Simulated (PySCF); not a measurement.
**doublet [SO2]+: levels of theory compared**

We compute a comparison of 6 runs (UHF/STO-3G, UHF/3-21G, UB3LYP/6-31G*, U-wB97M-V/def2-TZVPP, UB2PLYP/def2-TZVPP, USCS-MP2/def2-TZVPP) of doublet [SO2]+. Input form: a Python script.

The calculation is run with PySCF 2.14.0.

9 further runs of the same task are left out: 6 that didn't finish, 3 set aside as unsound or not needed.

**What is known from experiment.**

In its ground state SO$_2$ is a bent molecule with two equivalent, short S–O bonds of multiple-bond character, whose motions are a symmetric stretch $\nu_1$, a bend $\nu_2$ and an antisymmetric stretch $\nu_3$.

For the ground state, FTIR absorption of 1000 µL/L SO$_2$ in SF$_6$ at about atmospheric pressure has its characteristic peak at $1360$ cm$^{-1}$ [2]. The source calls this the symmetrical stretch [2], but the position is that of $\nu_3$; $\nu_1$ lies well below it. The monomer in its stable site in solid argon at 10 K has $\nu_3$ at $1355.0$ cm$^{-1}$ [3], and the small difference may come from the matrix.

Most of the values here are for the excited $\tilde{C}\,^1B_2$ state. Its 0–0 origin, from rotationally resolved UV spectra of earlier work, is $42573.450 \pm 0.004$ cm$^{-1}$ (uncertainties for this state are $2\sigma$) [1]. This origin includes the change in zero-point energy, which puts it roughly 700 cm$^{-1}$ below the difference between the potential minima. The same earlier work gives $\nu_2 = 377.483 \pm 0.004$ cm$^{-1}$, and a Coriolis-deperturbed fit based on earlier data gives $\nu_1 = 960.047 \pm 0.019$ cm$^{-1}$ [1].

IR-UV double resonance fluorescence in a supersonic jet places the $\nu_3$ fundamental at $212.576 \pm 0.006$ cm$^{-1}$ and the deperturbed levels $(0,0,3)$ and $(0,0,5)$ at $890.943 \pm 0.011$ and $1595.795 \pm 0.013$ cm$^{-1}$ [1]. The step from one to three quanta is thus 678 cm$^{-1}$, more than three times the fundamental, so no harmonic ladder describes this mode. Combination levels include $(0,1,1)$ at $582.196 \pm 0.010$ cm$^{-1}$, also deperturbed, and $(1,0,1)$ at $1261.311 \pm 0.007$ cm$^{-1}$ [1].

The effective rotational constants of the $\tilde{C}$ zero-point level, again from earlier work, are $A = 1.15050 \pm 0.00009$, $B = 0.34751 \pm 0.00005$ and $C = 0.26537 \pm 0.00004$ cm$^{-1}$ [1]. With one quantum of $\nu_3$ they become $1.1474 \pm 0.0016$, $0.3444 \pm 0.0005$ and $0.2614 \pm 0.0004$ cm$^{-1}$ [1].

In the absorption band between 190 and 220 nm, trace SO$_2$ in SF$_6$ has a peak at $205.79$ nm, located from the common zero of first-derivative spectra taken with an excimer lamp [4]. It is a single vibronic feature and not a vertical excitation energy.

Double ionisation of an effusive jet by $40.81$ eV photons, followed by electron and ion coincidences, yields O$_2^+$ + S$^+$ with an onset at about $35.3$ eV and peak intensity at about $36.2$ eV [5]. The channel arises from dication states in the region of $^3B_1$, $^1B_1$ and $^1B_2$, and its onset is well above the thermodynamic threshold for ground-state products [5].

Sources

[1] "Observation of b$_2$ symmetry vibrational levels of the SO$_2$ $\tilde{\mbox{C}}$ $^1$B$_2$ state: Vibrational level staggering, Coriolis interactions, and rotation-vibration constants" (2016, arXiv:1604.06817)
[2] "Electrochemical and Infrared Absorption Spectroscopy Detection of SF6 Decomposition Products" (2017, doi:10.3390/s17112627)
[3] "Structure and IR Spectroscopic Properties of HNCO Complexes with SO2 Isolated in Solid Argon" (2021, doi:10.3390/molecules26216441)
[4] "Application of Excimer Lamp in Quantitative Detection of SF6 Decomposition Component SO2" (2021, doi:10.3390/s21248165)
[5] "Abiotic molecular oxygen production -- ionic pathway from sulphur dioxide" (2021, arXiv:2108.12672)

This is context; the session makes no direct comparison.

**1. The molecule**

[SO2]+ has 3 atoms, charge +1, and is taken as a doublet. SMILES of the parent species: `O=S=O`. The shape is that of a GFN2-xTB optimisation. That shape belongs to the parent species and isn't relaxed for this state.

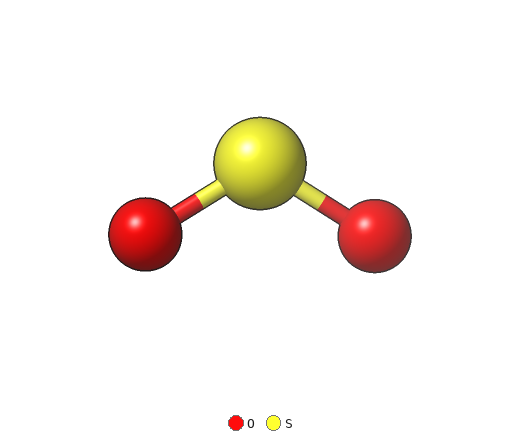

The structure, seen from a chosen angle (oxygen red, sulfur yellow).

**2. A single-point energy at UHF/STO-3G (run 1)**

The input, calc.py:

```python
from pyscf import gto, scf

molecule = gto.M(
    atom='''
O   -0.970250   0.629650  -0.459050
S    0.280030   0.371410   0.194090
O    0.690220  -1.001060   0.264960
''',
    charge=1,
    spin=1,
    verbose=3,
    basis='sto-3g',
    max_memory=1860,
)

mf = scf.UHF(molecule)
mf.conv_tol = 1e-10
mf.kernel()
if not mf.converged:
    mf = mf.newton().run(mf.mo_coeff, mf.mo_occ)

e_final = mf.e_tot
print('E = %.10f Eh' % e_final)
```

Launch:

```bash
OMP_NUM_THREADS=1 python calc.py
```

The log of the run:

```text
converged SCF energy = -540.332284635692  <S^2> = 0.81286862  2S+1 = 2.0619104
E = -540.3322846357 Eh
```

Run time: 0.71 s. Hardware: 1 thread of Arm Neoverse V1, shared host; peak memory 0.1 GiB.

**3. A single-point energy at UHF/3-21G (run 2)**

The input, input.xyz:

```xyz
3
O2S
O     -0.970250     0.629650    -0.459050
S      0.280030     0.371410     0.194090
O      0.690220    -1.001060     0.264960
```

The input, input.py:

```python
from pyscf import gto

molecule = gto.M(
    atom='input.xyz',
    spin=1,
    basis='3-21g',
    charge=1,
    max_memory=1860,
    verbose=3,
)

mf = molecule.UHF()
mf.conv_tol = 1e-10
mf.kernel()
if not mf.converged:
    mf = mf.newton().run(mf.mo_coeff, mf.mo_occ)

e_tot = mf.e_tot
print('E = %.10f Eh' % e_tot)
```

Launch:

```bash
OMP_NUM_THREADS=1 python input.py
```

The log of the run:

```text
converged SCF energy = -543.824090408629  <S^2> = 0.81208013  2S+1 = 2.0611454
E = -543.8240904086 Eh
```

Wall time 0.93 s (1 thread of Arm Neoverse V1, shared host); peak memory 0.12 GiB.

Runs 3 to 5 aren't shown in full; the table further down has their settings and results.

**4. A single-point energy at USCS-MP2/def2-TZVPP (run 6)**

The input, calc.py:

```python
from pyscf import gto, scf, mp

system = gto.M(
    atom=[
    ('O', (-0.970250, 0.629650, -0.459050)),
    ('S', (0.280030, 0.371410, 0.194090)),
    ('O', (0.690220, -1.001060, 0.264960)),
],
    verbose=3,
    spin=1,
    max_memory=1860,
    basis='def2-tzvpp',
    charge=1,
)

calc0 = scf.UHF(system)
calc0.conv_tol = 1e-10
calc0.kernel()
if not calc0.converged:
    calc0 = calc0.newton().run(calc0.mo_coeff, calc0.mo_occ)

pt = mp.MP2(calc0, frozen=7).run()
e_tot = calc0.e_tot + 1.2 * pt.e_corr_os + pt.e_corr_ss / 3
print('E(%s) = %.9f' % ('SCS-MP2', e_tot))
```

Launch:

```bash
OMP_NUM_THREADS=1 python calc.py
```

The log of the run:

```text
converged SCF energy = -546.858648166478  <S^2> = 0.83550453  2S+1 = 2.083751
E(UMP2) = -547.492852316058  E_corr = -0.634204149579459
E(SCS-UMP2) = -547.470202894397  E_corr = -0.611554727918706
E(SCS-MP2) = -547.470202894
```

Wall time 6.9 s (1 thread of Arm Neoverse V1, shared host); peak memory 0.27 GiB.

**5. All runs side by side**

```tsv
run	level	integration grid	nlc grid	energy (Eh)	HOMO energy (eV)	LUMO energy (eV)	⟨S²⟩	wall time
1	UHF/STO-3G	–	–	-540.332285	-18.25	-6.63	0.813	0.71 s
2	UHF/3-21G	–	–	-543.824090	-21.25	-10.31	0.812	0.93 s
3	UB3LYP/6-31G* (spherical functions)	5	–	-548.128738	-18.17	-15.51	0.759	10 s
4	U-wB97M-V/def2-TZVPP	5	1	-548.192524	-20.82	-13.16	0.760	2.1 min
5	UB2PLYP/def2-TZVPP	5	–	-548.041769	-19.68	-13.68	0.780	35 s
6	USCS-MP2/def2-TZVPP	–	–	-547.470203	-21.33	-10.58	0.836	6.9 s
```

**6. What came out**

| quantity | value |
| --- | --- |
| run 6: total energy | -547.47020 Eh |
| run 6: HOMO energy (Hartree–Fock orbitals) (highest over α and β) | -21.33 eV |
| run 6: LUMO energy (Hartree–Fock orbitals) (lowest over α and β) | -10.58 eV |
| run 6: correlation energy (7 core orbitals frozen) | -611.6 mEh |
| run 6: ⟨S²⟩ of the reference determinant | 0.836 |

In words: Totals of different functionals can't be ranked against each other. In run 1 the basis is minimal, so the values are rough. All runs together took 3 min, the longest 2.1 min.
